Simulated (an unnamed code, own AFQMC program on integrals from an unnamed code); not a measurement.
# BH (triplet): quantum Monte Carlo beside coupled cluster at distance B1–H2 = 4.151 Å, cc-pVTZ

How near does AFQMC come to the top of the ladder for BH (triplet)?

The runs use the unnamed code, Gaussian basis, and an in-house AFQMC program on its integrals; all values are calculated; cc-pVTZ, frozen cores.

To be run: Full CI; PBE (unrestricted); r2SCAN (unrestricted); PBE0 (unrestricted); B3LYP (unrestricted); wB97M-V (unrestricted); B2PLYP (unrestricted); CCSD(T) on UHF; Full CI; Full CI (quintet); CCSDT(Q) on UHF; Phaseless AFQMC, CISD trial on UHF; Phaseless AFQMC, single-determinant trial on UHF.

1 further run of the same task is left out (it didn't finish).

## Step 1: The system

The geometry derives from a PBE0/def2-TZVP stationary point (not a proven minimum). One bond is set to the value named and the two fragments are kept rigid.

2 atoms, charge 0, spin multiplicity 3.

Atoms are counted from 1 here; the program's logs count them from 0.

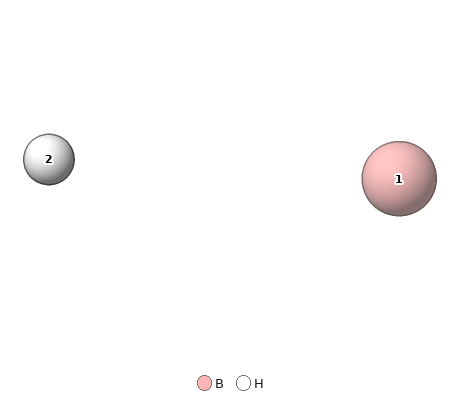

The structure; boron pink, hydrogen white; atoms are numbered from 1 in the order of the file.

## Step 2: Full CI

The input, in.yaml:

```yaml
crystal:
  periodic: [false, false, false]
  atoms:
    - {symbol: B, position_ang: [0.000000, 0.000000, 0.000000]}
    - {symbol: H, position_ang: [0.000000, 0.000000, 4.151000]}
basis:
  gaussian: {orbitals: cc-pVTZ}
magnetization: {spin_polarized: false, initial_magnetization: 2}
correlation: {method: fci, electrons: outside_noble_gas}
```

Launch:

```sh
$ dft run in.yaml --threads 1 --pin off --events-out ev --progress --plain --max-ram 1382MiB
```

Log:

```text
Functional definition: HF
  name "HF"
  cite "Fock, Z. Phys. 61, 126 (1930) doi:10.1007/BF01340294"
  parent pbe
  exchange = exact_x
  correlation = 0
399 factors; integrals over basis functions are off by at most 1.1e-7 eV
mean field evaluation 1: about -680.2846 eV, gradient 5.9e0 eV
mean field evaluation 2: about -680.2852 eV, gradient 5.9e0 eV
mean field evaluation 4: about -681.0426 eV, gradient 7.5e-1 eV
mean field evaluation 8: about -681.0454 eV, gradient 3.7e-5 eV
mean field evaluation 16: about -681.0454 eV, gradient 3.4e-3 eV
mean field evaluation 32: about -681.0463 eV, gradient 1.1e-1 eV
mean field evaluation 64: about -681.0387 eV, gradient 6.4e-7 eV
mean field -681.04536059 eV, -25.0279553726 hartree, gradient 3.9e-6 eV, S^2 2.000000; 8 other end points of the search recorded, 0 dependent functions left out
mean field evaluation 96: about -681.0526 eV, gradient 3.3e0 eV
mean field evaluation 128: about -681.1518 eV, gradient 3.4e-3 eV
mean field evaluation 160: about -681.1457 eV, gradient 1.4e-3 eV
determinant -681.04536059 eV, -25.0279553726 hartree, with singles and doubles -682.97463783 eV, -25.0988550033 hartree
determinant -681.03870579 eV, -25.0277108132 hartree, with singles and doubles -682.96842022 eV, -25.0986265104 hartree
determinant -681.04536059 eV, -25.0279553726 hartree, with singles and doubles -682.91082752 eV, -25.0965100176 hartree
determinant -681.03870579 eV, -25.0277108132 hartree, with singles and doubles -682.90482838 eV, -25.0962895533 hartree
1 core orbitals not correlated: weight in the atoms' cores, before any rotation towards them, 1.000 or more for the frozen orbitals, at most 0.000 for the correlated occupied ones
reference -681.04536059 eV, -25.0279553726 hartree; 3, 1 occupied and 40, 42 virtual orbitals, 399 factors
state -682.96154746 eV, -25.0983739413 hartree
Total energy: -682.96154746 eV, -25.0983739413 hartree
```

Wall time 2.1 s (1 thread of Arm Neoverse V1, shared host).

From the report: 203,780 determinants, symmetry B1.

## Step 3: PBE (unrestricted)

The input, in.yaml:

```yaml
crystal:
  periodic: [false, false, false]
  atoms:
    - {symbol: B, position_ang: [0.000000, 0.000000, 0.000000]}
    - {symbol: H, position_ang: [0.000000, 0.000000, 4.151000]}
basis:
  gaussian: {orbitals: cc-pVTZ}
magnetization: {spin_polarized: true, initial_magnetization: 2}
hamiltonian: {xc: {name: PBE}}
output: {orbitals: {seedname: orbitals}}
```

Launched as before.

Log:

```text
Functional definition: PBE
  name "PBE"
  cite "Perdew, Burke & Ernzerhof, Phys. Rev. Lett. 77, 3865 (1996) doi:10.1103/PhysRevLett.77.3865"
  parent pbe
  parameter kappa = 0.804
  parameter beta = 0.06672455060314922
  exchange = pbe_x(kappa = kappa, mu = beta*pi^2/3)
  correlation = pbe_c(beta = beta)
272 factors; their error is unknown
mean field evaluation 1: about -683.1559 eV, gradient 3.5e0 eV
mean field evaluation 2: about -683.2517 eV, gradient 1.5e0 eV
mean field evaluation 4: about -683.2735 eV, gradient 1.9e-2 eV
mean field evaluation 8: about -683.2690 eV, gradient 1.7e-3 eV
mean field evaluation 16: about -683.2690 eV, gradient 1.2e-5 eV
mean field evaluation 32: about -683.2615 eV, gradient 3.9e-4 eV
mean field -683.26903842 eV, -25.1096740255 hartree, gradient 2.9e-6 eV, S^2 2.003174; 7 other end points of the search recorded, 0 dependent functions left out
reference -683.26907279 eV, -25.1096752887 hartree; 4, 2 occupied and 40, 42 virtual orbitals, 272 factors
Total energy: -683.26907279 eV, -25.1096752887 hartree
```

It took 1.4 s on 1 thread of Arm Neoverse V1, shared host.

From the report: ⟨S²⟩ of the determinant 2.003 (pure triplet: 2.00).

## Step 4: r2SCAN (unrestricted)

Changes to in.yaml since step 3:

```diff
@@ -8,3 +8,2 @@
 magnetization: {spin_polarized: true, initial_magnetization: 2}
-hamiltonian: {xc: {name: PBE}}
-output: {orbitals: {seedname: orbitals}}
+hamiltonian: {xc: {name: r2SCAN}}
```

The command is unchanged.

Log:

```text
Functional definition: r2SCAN
  name "r2SCAN"
  cite "Furness, Kaplan, Ning, Perdew & Sun, J. Phys. Chem. Lett. 11, 8208 (2020) doi:10.1021/acs.jpclett.0c02405"
  cite "Furness, Kaplan, Ning, Perdew & Sun, J. Phys. Chem. Lett. 11, 9248 (2020) doi:10.1021/acs.jpclett.0c03077"
  parent r2scan
  parameter k0 = 0.174
  parameter k1 = 0.065
  parameter a1 = 4.9479
  exchange = r2scan_x(k0 = k0, k1 = k1, a1 = a1)
  correlation = r2scan_c
272 factors; their error is unknown
mean field evaluation 1: about -683.8959 eV, gradient 3.6e0 eV
mean field evaluation 2: about -684.0003 eV, gradient 8.4e-1 eV
mean field evaluation 4: about -684.0067 eV, gradient 1.5e-2 eV
mean field evaluation 8: about -684.0022 eV, gradient 2.6e-3 eV
mean field evaluation 16: about -684.0022 eV, gradient 4.8e-5 eV
mean field evaluation 32: about -684.0022 eV, gradient 4.9e-7 eV
mean field evaluation 64: about -684.0011 eV, gradient 9.1e-2 eV
mean field -684.00217259 eV, -25.1366162093 hartree, gradient 7.5e-6 eV, S^2 2.007430; 10 other end points of the search recorded, 0 dependent functions left out
reference -684.00218660 eV, -25.1366167242 hartree; 4, 2 occupied and 40, 42 virtual orbitals, 272 factors
Total energy: -684.00218660 eV, -25.1366167242 hartree
```

Wall time 3.2 s (1 thread of Arm Neoverse V1, shared host).

From the report: ⟨S²⟩ of the determinant 2.007 (pure triplet: 2.00).

## Step 5: PBE0 (unrestricted)

Changes to in.yaml since step 4:

```diff
@@ -8,2 +8,3 @@
 magnetization: {spin_polarized: true, initial_magnetization: 2}
-hamiltonian: {xc: {name: r2SCAN}}
+hamiltonian: {xc: {name: PBE0}}
+output: {orbitals: {seedname: orbitals}}
```

Same command.

Log:

```text
Functional definition: PBE0
  name "PBE0"
  cite "Adamo & Barone, J. Chem. Phys. 110, 6158 (1999) doi:10.1063/1.478522"
  cite "Perdew, Burke & Ernzerhof, Phys. Rev. Lett. 77, 3865 (1996) doi:10.1103/PhysRevLett.77.3865"
  parent pbe
  parameter a = 0.25
  parameter kappa = 0.804
  parameter beta = 0.06672455060314922
  exchange = (1 - a)*pbe_x(kappa = kappa, mu = beta*pi^2/3) + a*exact_x
  correlation = pbe_c(beta = beta)
272 factors; their error is unknown
mean field evaluation 1: about -683.4262 eV, gradient 3.2e0 eV
mean field evaluation 2: about -683.5265 eV, gradient 6.3e-1 eV
mean field evaluation 4: about -683.5308 eV, gradient 1.6e-2 eV
mean field evaluation 8: about -683.5290 eV, gradient 1.6e-3 eV
mean field evaluation 16: about -683.5290 eV, gradient 2.0e-5 eV
mean field -683.52900340 eV, -25.1192275624 hartree, gradient 5.0e-6 eV, S^2 2.004116; 1 other end points of the search recorded, 0 dependent functions left out
reference -683.52902947 eV, -25.1192285205 hartree; 4, 2 occupied and 40, 42 virtual orbitals, 272 factors
Total energy: -683.52902947 eV, -25.1192285205 hartree
```

Wall time 0.78 s (1 thread of Arm Neoverse V1, shared host).

From the report: ⟨S²⟩ of the determinant 2.004 (pure triplet: 2.00).

## Step 6: B3LYP (unrestricted)

Changes to in.yaml since step 5:

```diff
@@ -8,3 +8,2 @@
 magnetization: {spin_polarized: true, initial_magnetization: 2}
-hamiltonian: {xc: {name: PBE0}}
-output: {orbitals: {seedname: orbitals}}
+hamiltonian: {xc: {name: B3LYP}}
```

The command is unchanged.

Log:

```text
Functional definition: B3LYP
  name "B3LYP"
  cite "Stephens, Devlin, Chabalowski & Frisch, J. Phys. Chem. 98, 11623 (1994) doi:10.1021/j100096a001"
  cite "Becke, Phys. Rev. A 38, 3098 (1988) doi:10.1103/PhysRevA.38.3098"
  cite "Lee, Yang & Parr, Phys. Rev. B 37, 785 (1988) doi:10.1103/PhysRevB.37.785"
  cite "Vosko, Wilk & Nusair, Can. J. Phys. 58, 1200 (1980) doi:10.1139/p80-159"
  parameter a0 = 0.2
  parameter ax = 0.72
  parameter ac = 0.81
  exchange = (1 - a0 - ax)*slater_x + ax*b88_x + a0*exact_x
  correlation = (1 - ac)*vwn_rpa_c + ac*lyp_c
272 factors; their error is unknown
mean field evaluation 1: about -684.7139 eV, gradient 3.0e0 eV
mean field evaluation 2: about -684.7959 eV, gradient 7.7e-1 eV
mean field evaluation 4: about -684.8013 eV, gradient 8.7e-3 eV
mean field evaluation 8: about -684.7991 eV, gradient 8.9e-4 eV
mean field evaluation 16: about -684.7991 eV, gradient 7.8e-6 eV
mean field -684.79907470 eV, -25.1659018218 hartree, gradient 7.8e-6 eV, S^2 2.003415; 1 other end points of the search recorded, 0 dependent functions left out
reference -684.79927926 eV, -25.1659093393 hartree; 4, 2 occupied and 40, 42 virtual orbitals, 272 factors
Total energy: -684.79927926 eV, -25.1659093393 hartree
```

Run time: 0.69 s. Hardware: 1 thread of Arm Neoverse V1, shared host.

From the report: ⟨S²⟩ of the determinant 2.003 (pure triplet: 2.00).

## Step 7: wB97M-V (unrestricted)

Changes to in.yaml since step 6:

```diff
@@ -8,2 +8,3 @@
 magnetization: {spin_polarized: true, initial_magnetization: 2}
-hamiltonian: {xc: {name: B3LYP}}
+hamiltonian: {xc: {name: wB97M-V}}
+output: {orbitals: {seedname: orbitals}}
```

Same command.

Log:

```text
Functional definition: wB97M-V
  name "wB97M-V"
  cite "Mardirossian & Head-Gordon, J. Chem. Phys. 144, 214110 (2016) doi:10.1063/1.4952647"
  cite "Becke, J. Chem. Phys. 107, 8554 (1997) doi:10.1063/1.475007"
  cite "Vydrov & Van Voorhis, J. Chem. Phys. 133, 244103 (2010) doi:10.1063/1.3521275"
  # Of w^i u^j: cxij and so on, Table III.
  parameter omega = 0.3/bohr
  parameter cx = 0.15
  parameter cx01 = 1.007
  parameter cx10 = 0.259
  parameter css00 = 0.443
  parameter css04 = -1.437
  parameter css10 = -4.535
  parameter css20 = -3.390
  parameter css43 = 4.278
  parameter cos00 = 1.000
  parameter cos10 = 1.358
  parameter cos20 = 2.924
  parameter cos21 = -8.812
  parameter cos60 = -1.390
  parameter cos61 = 9.142
  parameter b = 6.0
  parameter c = 0.01
  gx(w, u) = 1 - cx + cx01*u + cx10*w
  gss(w, u) = css00 + css04*u^4 + css10*w + css20*w^2 + css43*w^4*u^3
  gos(w, u) = cos00 + cos10*w + (cos20 + cos21*u)*w^2 + (cos60 + cos61*u)*w^6
  exchange = spin_sum(e_x_unif_sr(omega)*gx(b97_w, b97_u_x)) + cx*exact_x_sr(omega) + exact_x_lr(omega)
  correlation = spin_sum(e_c_pw_mod_same_spin*gss(b97_w, b97_u_same))
      + integral(e_c_pw_mod_opposite_spin*gos(b97_w_opposite, b97_u_opposite)) + vv10(b, c)
272 factors; their error is unknown
60 factors; integrals over basis functions are off by at most 1.6e-4 eV
mean field evaluation 1: about -684.1171 eV, gradient 2.6e0 eV
mean field evaluation 2: about -684.1932 eV, gradient 6.2e-1 eV
mean field evaluation 4: about -684.2016 eV, gradient 1.9e-1 eV
mean field evaluation 8: about -684.2021 eV, gradient 4.6e-2 eV
mean field evaluation 16: about -684.1993 eV, gradient 9.6e-6 eV
mean field -684.19931201 eV, -25.1438609496 hartree, gradient 2.3e-6 eV, S^2 2.000860; 1 other end points of the search recorded, 0 dependent functions left out
reference -684.19934866 eV, -25.1438622962 hartree; 4, 2 occupied and 40, 42 virtual orbitals, 272 factors
Total energy: -684.19934866 eV, -25.1438622962 hartree
```

Wall time 2.1 s (1 thread of Arm Neoverse V1, shared host).

From the report: ⟨S²⟩ of the determinant 2.001 (pure triplet: 2.00).

## Step 8: B2PLYP (unrestricted)

Changes to in.yaml since step 7:

```diff
@@ -8,3 +8,3 @@
 magnetization: {spin_polarized: true, initial_magnetization: 2}
-hamiltonian: {xc: {name: wB97M-V}}
-output: {orbitals: {seedname: orbitals}}
+hamiltonian: {xc: {name: B2PLYP}}
+correlation: {electrons: outside_noble_gas}
```

Launched as before.

Log:

```text
Functional definition: B2PLYP
  name "B2PLYP"
  cite "Grimme, J. Chem. Phys. 124, 034108 (2006) doi:10.1063/1.2148954"
  cite "Becke, Phys. Rev. A 38, 3098 (1988) doi:10.1103/PhysRevA.38.3098"
  cite "Lee, Yang & Parr, Phys. Rev. B 37, 785 (1988) doi:10.1103/PhysRevB.37.785"
  parameter a = 0.53
  parameter c = 0.27
  exchange = (1 - a)*b88_x + a*exact_x
  correlation = (1 - c)*lyp_c + c*(mp2_os + mp2_ss)
241 factors; integrals over basis functions are off by at most 6.1e-4 eV
mean field evaluation 1: about -683.3216 eV, gradient 3.7e0 eV
mean field evaluation 2: about -683.3212 eV, gradient 3.7e0 eV
mean field evaluation 4: about -683.5063 eV, gradient 7.2e-2 eV
mean field evaluation 8: about -683.5060 eV, gradient 4.3e-3 eV
mean field evaluation 16: about -683.5060 eV, gradient 2.6e-6 eV
mean field evaluation 32: about -683.5059 eV, gradient 1.3e-2 eV
mean field -683.50601727 eV, -25.1183828378 hartree, gradient 2.6e-6 eV, S^2 2.005553; 2 other end points of the search recorded, 0 dependent functions left out
1 core orbitals not correlated: weight in the atoms' cores, before any rotation towards them, 1.000 or more for the frozen orbitals, at most 0.000 for the correlated occupied ones
reference -683.50614807 eV, -25.1183876445 hartree; 3, 1 occupied and 40, 42 virtual orbitals, 241 factors
second order -1.57201443 eV of doubles, -0.00000000 eV of singles
Total energy: -683.93059197 eV, -25.1339856700 hartree
```

It took 0.93 s on 1 thread of Arm Neoverse V1, shared host.

From the report: ⟨S²⟩ of the determinant 2.006 (pure triplet: 2.00).

## Step 9: CCSD(T) on UHF

Changes to in.yaml since step 8:

```diff
@@ -8,3 +8,2 @@
 magnetization: {spin_polarized: true, initial_magnetization: 2}
-hamiltonian: {xc: {name: B2PLYP}}
-correlation: {electrons: outside_noble_gas}
+correlation: {method: ccsd_t, electrons: outside_noble_gas, hamiltonian_folder: ham}
```

Launched as before.

Log:

```text
Functional definition: HF
  name "HF"
  cite "Fock, Z. Phys. 61, 126 (1930) doi:10.1007/BF01340294"
  parent pbe
  exchange = exact_x
  correlation = 0
241 factors; integrals over basis functions are off by at most 6.1e-4 eV
mean field evaluation 1: about -680.6389 eV, gradient 5.6e0 eV
mean field evaluation 2: about -680.6395 eV, gradient 5.6e0 eV
mean field evaluation 4: about -681.1516 eV, gradient 2.9e-1 eV
mean field evaluation 8: about -681.1522 eV, gradient 2.4e-3 eV
mean field evaluation 16: about -681.1503 eV, gradient 2.9e-1 eV
mean field evaluation 32: about -678.6292 eV, gradient 4.3e0 eV
mean field evaluation 64: about -681.1522 eV, gradient 4.3e-6 eV
mean field evaluation 96: about -681.1583 eV, gradient 3.4e-3 eV
mean field evaluation 128: about -681.1489 eV, gradient 3.1e-1 eV
mean field evaluation 160: about -666.6211 eV, gradient 4.0e-3 eV
mean field evaluation 192: about -678.9123 eV, gradient 1.5e0 eV
mean field evaluation 224: about -681.1455 eV, gradient 1.0e-1 eV
mean field evaluation 256: about -678.9520 eV, gradient 4.3e-1 eV
mean field evaluation 288: about -678.9543 eV, gradient 2.9e-1 eV
mean field -681.15215302 eV, -25.0318799218 hartree, gradient 2.1e-6 eV, S^2 2.010414; 14 other end points of the search recorded, 0 dependent functions left out
determinant -681.15215302 eV, -25.0318799218 hartree, with singles and doubles -682.97318836 eV, -25.0988017365 hartree
determinant -681.14571558 eV, -25.0316433504 hartree, with singles and doubles -682.96734781 eV, -25.0985871000 hartree
determinant -678.95603876 eV, -24.9511742114 hartree, with singles and doubles -679.38855929 eV, -24.9670690478 hartree
determinant -678.95518746 eV, -24.9511429268 hartree, with singles and doubles -679.38618027 eV, -24.9669816205 hartree
determinant -681.15215302 eV, -25.0318799218 hartree, with singles and doubles -682.91491484 eV, -25.0966602239 hartree
determinant -681.14571558 eV, -25.0316433504 hartree, with singles and doubles -682.90894507 eV, -25.0964408391 hartree
1 core orbitals not correlated: weight in the atoms' cores, before any rotation towards them, 1.000 or more for the frozen orbitals, at most 0.000 for the correlated occupied ones
reference -681.15215302 eV, -25.0318799218 hartree; 3, 1 occupied and 40, 42 virtual orbitals, 241 factors
second order -1.20110482 eV of doubles, -0.00000000 eV of singles
cycle   1  -1.76276285 eV  change   -1.0e-6 eV  update   4.5e-6
perturbative correction -0.03591044 eV, -0.0013196844 hartree
Total energy: -682.95082631 eV, -25.0979799462 hartree
```

It took 1.5 s on 1 thread of Arm Neoverse V1, shared host.

From the report: ⟨S²⟩ of the determinant 2.010 (pure triplet: 2.00); correlation -1.7987 eV; T1 0.012; largest double amplitude 0.12.

This run also writes the integrals to the folder ham.

## Step 10: Full CI

The input, in.yaml:

```yaml
hamiltonian:
  integrals:
    folder: ../ham
correlation: {method: fci}
```

Launched as before.

Log:

```text
Functional definition: HF
  name "HF"
  cite "Fock, Z. Phys. 61, 126 (1930) doi:10.1007/BF01340294"
  parent pbe
  exchange = exact_x
  correlation = 0
reference -681.15215302 eV, -25.0318799218 hartree; 3, 1 occupied and 40, 42 virtual orbitals, 241 factors
state -682.96229160 eV, -25.0984012878 hartree
Total energy: -682.96229160 eV, -25.0984012878 hartree
```

Wall time 26 s (1 thread of Arm Neoverse V1, shared host).

From the report: 132,710 determinants.

## Step 11: Full CI (quintet)

The input, in.yaml:

```yaml
crystal:
  periodic: [false, false, false]
  atoms:
    - {symbol: B, position_ang: [0.000000, 0.000000, 0.000000]}
    - {symbol: H, position_ang: [0.000000, 0.000000, 4.151000]}
basis:
  gaussian: {orbitals: cc-pVTZ}
magnetization: {spin_polarized: false, initial_magnetization: 4}
correlation: {method: fci, electrons: outside_noble_gas}
```

Same command.

Log:

```text
Functional definition: HF
  name "HF"
  cite "Fock, Z. Phys. 61, 126 (1930) doi:10.1007/BF01340294"
  parent pbe
  exchange = exact_x
  correlation = 0
400 factors; integrals over basis functions are off by at most 1.1e-7 eV
mean field evaluation 1: about -676.8431 eV, gradient 1.1e1 eV
mean field evaluation 2: about -676.8441 eV, gradient 1.1e1 eV
mean field evaluation 4: about -678.9561 eV, gradient 4.0e-1 eV
mean field evaluation 8: about -678.9543 eV, gradient 4.5e-5 eV
mean field evaluation 16: about -678.9490 eV, gradient 1.4e-4 eV
mean field evaluation 32: about -678.9590 eV, gradient 1.6e-1 eV
mean field evaluation 64: about -678.9490 eV, gradient 2.3e-5 eV
mean field -678.95427786 eV, -24.9511094997 hartree, gradient 2.4e-6 eV, S^2 6.000000; 7 other end points of the search recorded, 0 dependent functions left out
mean field evaluation 96: about -678.9572 eV, gradient 4.2e-2 eV
mean field evaluation 128: about -678.9497 eV, gradient 9.4e-4 eV
determinant -678.95427786 eV, -24.9511094997 hartree, with singles and doubles -679.38081850 eV, -24.9667845791 hartree
determinant -678.94903712 eV, -24.9509169060 hartree, with singles and doubles -679.37550710 eV, -24.9665893886 hartree
determinant -678.95427786 eV, -24.9511094997 hartree, with singles and doubles -679.38985032 eV, -24.9671164924 hartree
determinant -678.94903712 eV, -24.9509169060 hartree, with singles and doubles -679.38467863 eV, -24.9669264363 hartree
1 core orbitals not correlated: weight in the atoms' cores, before any rotation towards them, 1.000 or more for the frozen orbitals, at most 0.000 for the correlated occupied ones
reference -678.95427786 eV, -24.9511094997 hartree; 4, 0 occupied and 39, 43 virtual orbitals, 400 factors
state -679.39363899 eV, -24.9672557235 hartree
Total energy: -679.39363899 eV, -24.9672557235 hartree
```

It took 2.9 s on 1 thread of Arm Neoverse V1, shared host.

From the report: 30,892 determinants, symmetry A2.

(Continued in part 2 of 2.)
